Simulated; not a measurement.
# A point defect in LiCl: I on a Cl site

What does an I on a Cl site cost in LiCl, and how do its neighbours move? It is set in a cell of 32 host atoms, in the charges +1, 0, -1.

Computed with an electronic-structure code (DFT PBE, scalar-relativistic, plane waves, PAW, unless a step's input says otherwise).

3 further runs of the same task are left out: 1 that didn't finish, 2 set aside as unsound or not needed.

**1. Starting point**

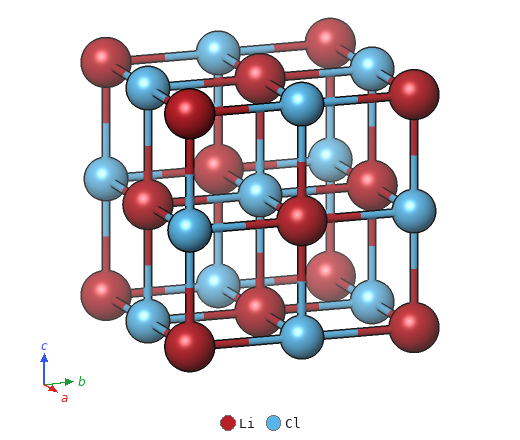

Start, viewed slightly off an axis; lithium red, chlorine blue. Atoms on the faces are drawn again on the opposite ones. The cell drawn here is the conventional one.

Structure file:

```xyz
2
Lattice="0.0000 2.5745 2.5745 2.5745 0.0000 2.5745 2.5745 2.5745 0.0000" Properties=species:S:1:pos:R:3 pbc="T T T"
Li    0.0000    0.0000    0.0000
Cl    2.5745    2.5745    2.5745
```

It goes back to an entry of the Materials Project.

It is the result of an earlier relaxation at this level (volume 17.06 Å³/atom; gap on the mesh: 6.26 eV).

The host's static dielectric tensor, from an earlier linear-response run, has a mean of 15.42.

The perfect supercell (rows 3 -1 -1; -1 3 -1; -1 -1 3 in vectors of this cell) comes from an earlier run at this level (32 atoms, E(σ→0) -20605.3430 eV, gap 7.10 eV on its own mesh).

**2. Making the defect**

The atom at (0.500, 0.750, 0.250) of the supercell is replaced. The other atoms start on their ideal sites. Its neighbours are 6 Li at 2.57 Å.

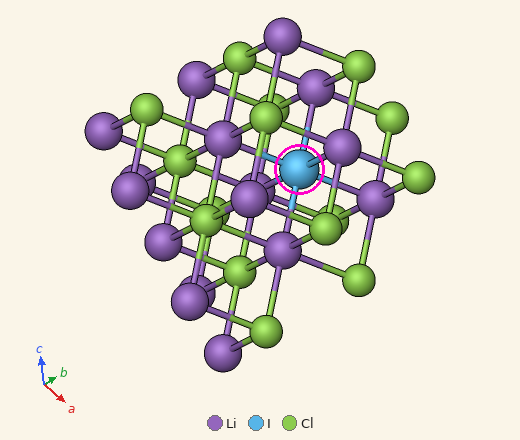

The defect cell at the start, seen slightly off an axis (lithium purple, iodine blue, chlorine green). The defect atom is ringed. Each atom of the cell is drawn once, in a box centred on the defect.

**3. Relaxing the defect, charge 0**

input.yaml reads:

```yaml
crystal:
  lattice:
    - [-5.1489337285, 5.1489337285, 5.1489337285]
    - [5.1489337285, -5.1489337285, 5.1489337285]
    - [5.1489337285, 5.1489337285, -5.1489337285]
  atoms:
    - { symbol: Li, position: [0.5, 0.5, 0.0] }
    - { symbol: Li, position: [0.5, 0.75, 0.75] }
    - { symbol: Li, position: [0.5, 0.0, 0.5] }
    - { symbol: Li, position: [0.75, 0.25, 0.0] }
    - { symbol: Li, position: [0.5, 0.25, 0.25] }
    - { symbol: Li, position: [0.75, 0.5, 0.75] }
    - { symbol: Li, position: [0.75, 0.75, 0.5] }
    - { symbol: Li, position: [0.0, 0.0, 0.0] }
    - { symbol: Li, position: [0.75, 0.0, 0.25] }
    - { symbol: Li, position: [0.0, 0.25, 0.75] }
    - { symbol: Li, position: [0.0, 0.5, 0.5] }
    - { symbol: Li, position: [0.25, 0.75, 0.0] }
    - { symbol: Li, position: [0.0, 0.75, 0.25] }
    - { symbol: Li, position: [0.25, 0.0, 0.75] }
    - { symbol: Li, position: [0.25, 0.25, 0.5] }
    - { symbol: Li, position: [0.25, 0.5, 0.25] }
    - { symbol: I, position: [0.5, 0.75, 0.25] }
    - { symbol: Cl, position: [0.5, 0.0, 0.0] }
    - { symbol: Cl, position: [0.5, 0.25, 0.75] }
    - { symbol: Cl, position: [0.75, 0.5, 0.25] }
    - { symbol: Cl, position: [0.5, 0.5, 0.5] }
    - { symbol: Cl, position: [0.75, 0.75, 0.0] }
    - { symbol: Cl, position: [0.75, 0.0, 0.75] }
    - { symbol: Cl, position: [0.0, 0.25, 0.25] }
    - { symbol: Cl, position: [0.75, 0.25, 0.5] }
    - { symbol: Cl, position: [0.0, 0.5, 0.0] }
    - { symbol: Cl, position: [0.0, 0.75, 0.75] }
    - { symbol: Cl, position: [0.25, 0.0, 0.25] }
    - { symbol: Cl, position: [0.0, 0.0, 0.5] }
    - { symbol: Cl, position: [0.25, 0.25, 0.0] }
    - { symbol: Cl, position: [0.25, 0.5, 0.75] }
    - { symbol: Cl, position: [0.25, 0.75, 0.5] }
  host:
    lattice:
      - [0.0, 2.5744668643, 2.5744668643]
      - [2.5744668643, 0.0, 2.5744668643]
      - [2.5744668643, 2.5744668643, 0.0]
    atoms:
      - { symbol: Li, position: [0.0, 0.0, 0.0] }
      - { symbol: Cl, position: [0.5, 0.5, 0.5] }
basis:
  ecutwfc: 420
  xc_grid: 2
kpoints:
  mp_grid: { grid: [2, 2, 2], shift: [0.5, 0.5, 0.5] }
hamiltonian:
  xc: pbe
scf:
  occupations: { method: gaussian, width: 0.01 }
output:
  forces: true
  stress: false
  eigenvalues: true
  charged_corrections:
    defect_position: [0.5, 0.75, 0.25]
    epsilon: [[15.4229, 0.0, 0.0], [0.0, 15.4229, 0.0], [0.0, 0.0, 15.4229]]
  write_density: true
  write_potential: true
  elf: true
  volumetric_format: npy
relax:
  adjacent_minimum: "off"
  f_tol: 0.025
  max_steps: 45
```

On the command line:

```sh
> dft run input.yaml --threads 4 --pin off --max-ram 6144MiB --backend cpu --events-out ev --progress --plain --runs-dir out
```

What it wrote (excerpt; [...] marks lines left out):

```text
Warning: RAYON_NUM_THREADS=4 ignored (pool sized by the plan → 4); use --threads N
[...]
Pseudopotentials: kind: paw
Pseudopotential: Li, paw, valence charge 3, recommended cutoff 420 eV (normal), Li.paw
Pseudopotential: I, paw, valence charge 17, recommended cutoff 420 eV (normal), I.paw
Pseudopotential: Cl, paw, valence charge 7, recommended cutoff 420 eV (normal), Cl.paw
Functional definition: PBE
[...]
Crystal: 32 atoms, lattice volume = 546.024 Å³
Basis set: ecut = 420 eV, 10761 PW (Γ), exchange–correlation on 120×120×120 points (8 copies of the dense FFT grid, shifted against one another)
Bands: 117, of which v1, the nominal top of the filled ones, is band 85 counted from 1 (84 counted from 0)
Symmetry: 48 space group operations
Space group: Im-3m (ITA 229), of the structure as read, at distance tolerance 8.2e-5 Å
k-points: 2 of 8
[...]
SCF iter   1: F=—  HF=-27036.594701 eV  |F-HF|=—  |Δ(HF+E_count)|=         —  Δρ=3.94e-4  dr2=1.48e-3  ethr=1.77e-3  ⟨swp⟩=9.5  Hψ=1317  notcnv=0  defer=24
[...]
relax step   1: F+E_penalty+E_count = -27036.58774903 eV  Δ(F+E_penalty+E_count) = +0.000e0 eV  max|allowed force component| = 6.546e-1 eV/Å  Δτ_max = 0.0000 Å  (6 SCF iters, dr2 threshold 1.56e-5 eV, accepted)
[...]
relax step   2: F+E_penalty+E_count = -27036.94550807 eV  Δ(F+E_penalty+E_count) = -3.578e-1 eV  max|allowed force component| = 7.700e-2 eV/Å  Δτ_max = 0.1864 Å  (5 SCF iters, dr2 threshold 2.68e-5 eV, accepted)
[...]
SCF iter   5: F=-27036.950236 eV  HF=-27036.950236 eV  |F-HF|=7.88e-9  |Δ(HF+E_count)|=   2.95e-7  Δρ=2.13e-6  dr2=1.84e-8  ethr=5.88e-11  ⟨swp⟩=20.0  Hψ=1941  notcnv=0
```

**4. The output, continued: I on a Cl site (b), charge +0, atoms relaxed at the host's cell**

Output, continued:

```text
SCF 3 converged in 5 iterations: F = -27036.950236 eV  dr2 = 1.84e-8
relax step   3: F+E_penalty+E_count = -27036.95023613 eV  Δ(F+E_penalty+E_count) = -4.728e-3 eV  max|allowed force component| = 2.022e-2 eV/Å  Δτ_max = 0.0155 Å  (5 SCF iters, accepted)
SCF converged after 5 iterations
Free energy (F): -27036.950236 eV
Harris-Foulkes:  -27036.950236 eV  (|F-HF|=7.88e-9)
Internal energy: -27036.950236 eV  (E = F + TS)
E sigma→0 (E₀):  -27036.950236 eV
Fermi energy:    5.871983 eV
--- Per-component energies (eV) ---
  E_band       = -1989.953798
  E_kinetic    = 2971.683749
  E_local      = -7130.135898  (includes V_loc(G=0)·N_el)
  E_nonlocal   = -193.655162
  E_hartree    = 2569.510838
  E_xc         = -1921.012483
  E_vxc        = -2199.348867  (∫ρ·V_xc dr)
  E_paw        = -15044.935822  (= ΣΔE_a)
  E_vpaw       = -577.524938  (= ΣTr[D̂ρ^β])
  E_aug_tail   = 0.001389  (compensation charges beyond the density's cutoff)
  E_ewald      = -8288.406847
  E_smearing   = -0.000000  (= −TS)
  E_closure    = 0.000000  (closes the sum)
  Σ components = -27036.950236   (vs F -27036.950236, Δ=0.00e0)
--- Forces (eV/Å), atoms counted from 1 ---
  atom   1  Li    -0.00488126    -0.00000000     0.00000000
  atom   2  Li     0.00000000     0.00000000    -0.00000000
  atom   3  Li     0.00488126    -0.00000000    -0.00000000
  atom   4  Li     0.00000000    -0.00000000    -0.00000000
  atom   5  Li     0.00000000     0.00000000     0.00000000
  atom   6  Li     0.00000000     0.00000000     0.00000000
  atom   7  Li    -0.00000000     0.00488126     0.00000000
  atom   8  Li     0.00000000    -0.00000000     0.00000000
  atom   9  Li     0.00000000    -0.00000000     0.00488126
  atom  10  Li     0.00000000     0.00000000     0.00000000
  atom  11  Li     0.00000000     0.00000000     0.00000000
  atom  12  Li     0.00000000    -0.00488126    -0.00000000
  atom  13  Li     0.00000000    -0.00000000    -0.00000000
  atom  14  Li     0.00000000     0.00000000     0.00000000
  atom  15  Li    -0.00000000     0.00000000    -0.00000000
  atom  16  Li    -0.00000000     0.00000000    -0.00488126
  atom  17  I      0.00000000    -0.00000000     0.00000000
  atom  18  Cl     0.00000000     0.02021613    -0.02021613
  atom  19  Cl     0.00000000    -0.00000000    -0.00000000
  atom  20  Cl     0.02021613    -0.02021613     0.00000000
  atom  21  Cl    -0.00000000    -0.02021613     0.02021613
  atom  22  Cl     0.02021613    -0.00000000    -0.02021613
  atom  23  Cl    -0.02021613    -0.02021613    -0.00000000
  atom  24  Cl     0.00000000    -0.00000000    -0.00000000
  atom  25  Cl    -0.02021613     0.00000000    -0.02021613
  atom  26  Cl     0.00000000     0.02021613     0.02021613
  atom  27  Cl     0.00000000     0.00000000     0.00000000
  atom  28  Cl    -0.02021613     0.02021613    -0.00000000
  atom  29  Cl    -0.00000000    -0.02021613    -0.02021613
  atom  30  Cl     0.02021613    -0.00000000     0.02021613
  atom  31  Cl     0.02021613     0.02021613     0.00000000
  atom  32  Cl    -0.02021613    -0.00000000     0.02021613
  max |Σ_I F_I| component: 6.94e-18 eV/Å
--- Band table (eV) ---
  k-point 0: bands = ["-41.4998", "-41.4995", "-41.4995", "-41.4994", "-41.4994", "-41.4994", "-41.4808", "-41.4808", "-41.4808", "-41.4808", "-41.4337", "-41.4337", "-41.4337", "-41.4328", "-41.4328", "-41.4328", "-40.0189", "-40.0189", "-40.0114", "-40.0114", "-40.0114", "-11.1800", "-11.1800", "-11.1800", "-10.9516", "-10.8097", "-10.8097", "-10.8097", "-10.6609", "-10.6609", "-10.6598", "-10.6598", "-10.6598", "-10.6209", "-10.6209", "-10.6209", "-7.9419", "-0.5631", "-0.5631", "-0.5439", "-0.5439", "-0.5439", "-0.4420", "-0.4420", "-0.4420", "-0.3793", "-0.3793", "-0.3793", "-0.3226", "0.2781", "0.4607", "0.4607", "0.4607", "0.6803", "0.6803", "0.6803", "0.7466", "0.7538", "0.7538", "0.7651", "0.7651", "0.7651", "0.8715", "0.8715", "0.8715", "1.1342", "1.1342", "1.2417", "1.2608", "1.2608", "1.2608", "1.3745", "1.3745", "1.3745", "1.6195", "1.6195", "1.6195", "1.8299", "1.8299", "1.8530", "1.8530", "1.8530", "2.6106", "2.6106", "2.6106", "9.1751", "9.1751", "9.1751", "9.4441", "9.6753", "9.6753", "9.9856", "9.9856", "9.9856", "10.0568", "10.0568", "10.0568", "10.1591", "10.1591", "10.1591", "10.5514", "11.2780", "11.2780", "11.3712", "11.3712", "11.3712", "11.5316", "11.5316", "11.5316", "11.6442", "11.6907", "11.6907", "11.6907", "12.4583", "12.4583", "12.4583", "12.5448"]
  k-point 1: bands = ["-41.4998", "-41.4996", "-41.4995", "-41.4994", "-41.4994", "-41.4994", "-41.4808", "-41.4808", "-41.4808", "-41.4808", "-41.4339", "-41.4335", "-41.4332", "-41.4332", "-41.4330", "-41.4326", "-40.0189", "-40.0189", "-40.0114", "-40.0114", "-40.0114", "-11.2983", "-11.1050", "-11.0550", "-10.9041", "-10.9041", "-10.8297", "-10.7597", "-10.7597", "-10.7593", "-10.7018", "-10.6878", "-10.5989", "-10.5983", "-10.5983", "-10.5250", "-7.9405", "-0.6834", "-0.6834", "-0.5720", "-0.5684", "-0.5684", "-0.4906", "-0.4771", "-0.2554", "-0.1453", "-0.1453", "-0.0467", "0.0421", "0.0421", "0.0685", "0.1977", "0.2240", "0.2699", "0.2699", "0.3317", "0.6230", "0.6230", "0.9222", "0.9513", "1.0444", "1.0444", "1.0699", "1.0699", "1.1373", "1.2143", "1.2223", "1.2622", "1.2947", "1.2947", "1.3424", "1.4422", "1.4591", "1.4591", "1.5528", "1.6522", "1.6878", "1.6878", "1.7566", "1.7566", "1.7851", "1.7894", "2.5209", "2.5818", "2.5818", "9.1334", "9.2445", "9.3207", "9.3207", "9.5768", "9.8215", "9.8734", "10.3305", "10.4252", "10.4343", "10.4408", "10.4408", "10.5824", "10.6065", "10.6065", "10.6390", "10.8020", "10.8020", "10.8548", "11.3029", "11.4363", "11.4363", "11.4947", "11.5305", "11.5507", "11.5532", "11.5532", "11.5940", "11.6785", "11.6785", "11.6926", "11.7365"]
--- Relaxed structure (3 steps of the walk, 3 accepted, 0 SCFs on fresh bases) ---
  F+E_penalty+E_count = -27036.95023613 eV   max|allowed force component| = 2.022e-2 eV/Å
  atoms:
    - { symbol: Li, position: [0.5, 0.48341087403591393, -0.016589125964086068] }
    - { symbol: Li, position: [0.5, 0.75, 0.75] }
    - { symbol: Li, position: [0.5, 0.016589125964086068, 0.516589125964086] }
    - { symbol: Li, position: [0.75, 0.25, 0.0] }
    - { symbol: Li, position: [0.5, 0.24999999999999997, 0.25] }
    - { symbol: Li, position: [0.75, 0.5, 0.75] }
    - { symbol: Li, position: [0.766589125964086, 0.75, 0.516589125964086] }
    - { symbol: Li, position: [-1.4739780326536628e-19, -1.052841451895474e-19, -1.0528414518954564e-20] }
    - { symbol: Li, position: [0.766589125964086, 0.0165891259640861, 0.25] }
    - { symbol: Li, position: [0.0, 0.25, 0.75] }
    - { symbol: Li, position: [-1.4739780326536616e-19, 0.5, 0.5] }
    - { symbol: Li, position: [0.23341087403591393, 0.75, -0.0165891259640861] }
    - { symbol: Li, position: [0.0, 0.75, 0.25] }
    - { symbol: Li, position: [0.25, 0.0, 0.75] }
    - { symbol: Li, position: [0.25, 0.25, 0.5] }
    - { symbol: Li, position: [0.23341087403591393, 0.48341087403591393, 0.25] }
    - { symbol: I, position: [0.5, 0.75, 0.25] }
    - { symbol: Cl, position: [0.5, 0.003931664802913626, -0.003931664802913598] }
    - { symbol: Cl, position: [0.5, 0.24999999999999997, 0.75] }
    - { symbol: Cl, position: [0.7539316648029136, 0.4960683351970864, 0.25] }
    - { symbol: Cl, position: [0.5, 0.4960683351970864, 0.5039316648029136] }
    - { symbol: Cl, position: [0.7539316648029137, 0.7500000000000001, -0.003931664802913625] }
    - { symbol: Cl, position: [0.7539316648029137, 0.003931664802913626, 0.7578633296058274] }
    - { symbol: Cl, position: [-1.4739780326536635e-19, 0.25, 0.25] }
    - { symbol: Cl, position: [0.7539316648029135, 0.2578633296058273, 0.5039316648029136] }
    - { symbol: Cl, position: [-0.007863329605827224, 0.4960683351970864, -0.003931664802913626] }
    - { symbol: Cl, position: [-1.473978032653666e-19, 0.75, 0.75] }
    - { symbol: Cl, position: [0.2460683351970864, 0.003931664802913626, 0.25] }
    - { symbol: Cl, position: [0.007863329605827224, 0.003931664802913598, 0.5039316648029136] }
    - { symbol: Cl, position: [0.2460683351970864, 0.24213667039417278, -0.003931664802913625] }
    - { symbol: Cl, position: [0.24606833519708637, 0.4960683351970864, 0.7421366703941727] }
    - { symbol: Cl, position: [0.24606833519708646, 0.7499999999999999, 0.5039316648029135] }
```

It took 12 s on 4 threads of Arm Neoverse V2, shared host; peak memory 1.1 GiB.

Step by step:

```tsv
step	energy from step 1 (eV/cell)	largest force component (eV/Å)
1	0.0000	0.6546
2	-0.3578	0.0770
3	-0.3625	0.0202
```

Step 1 is the start.

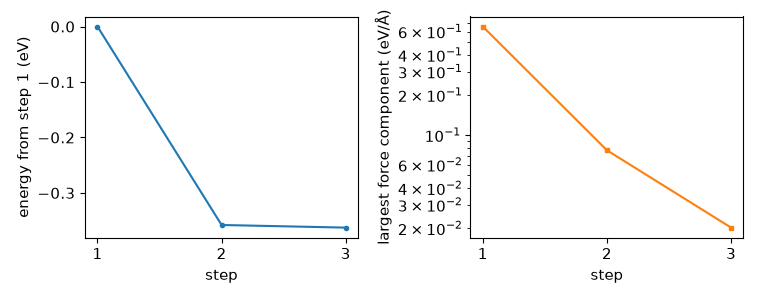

How energy and force went from step to step.

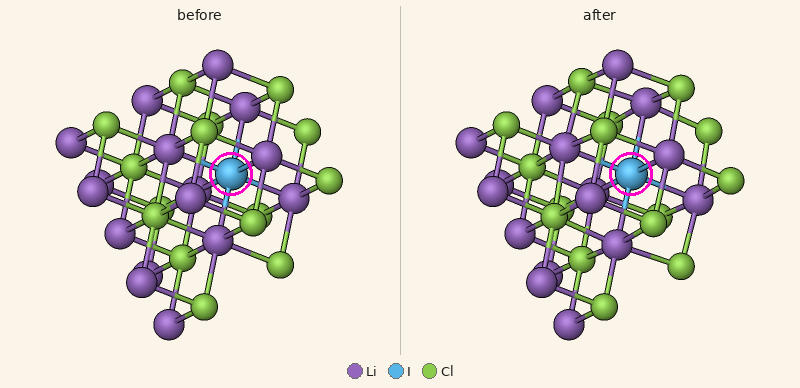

Before and after, at one scale. Each atom of the cell is drawn once, at one copy chosen for all pictures, so bonds across the cell's faces may be missing.

The largest move, 0.17 Å, is shared by several atoms, Li3 among them.

For the maps the cell is shifted so that the defect's site lies at its middle.

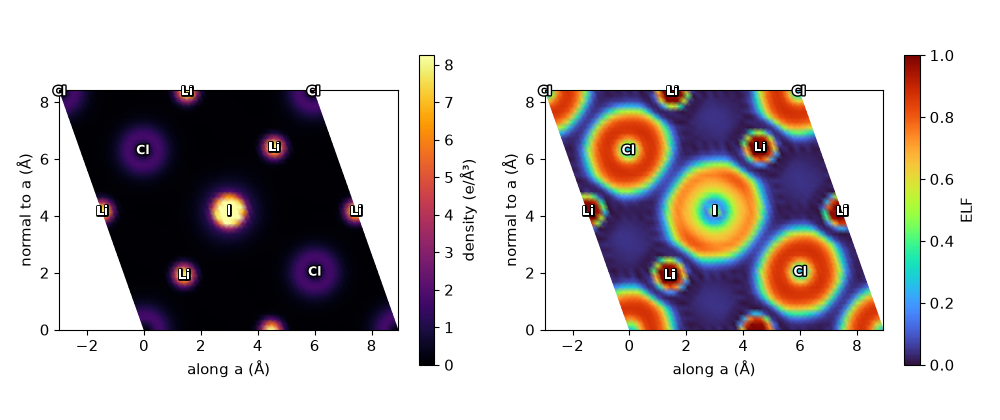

Density (left) and ELF (right) in a lattice plane of the grid's cell (edges 8.92 and 8.92 Å, at 0.506 of the third edge), which holds Li and I and Cl. Only atoms in the plane are labelled; the density scale stops at 8.25 e/Å³. Both are smooth fields of the valence electrons: close to the nuclei they are not physical.

The highest ELF values outside the cores: 0.88 in the shell around Cl, 0.8 Å from Cl; 0.81 on the I–Li line, 1.3 Å from I.

(Part 1 of 2 ends here.)
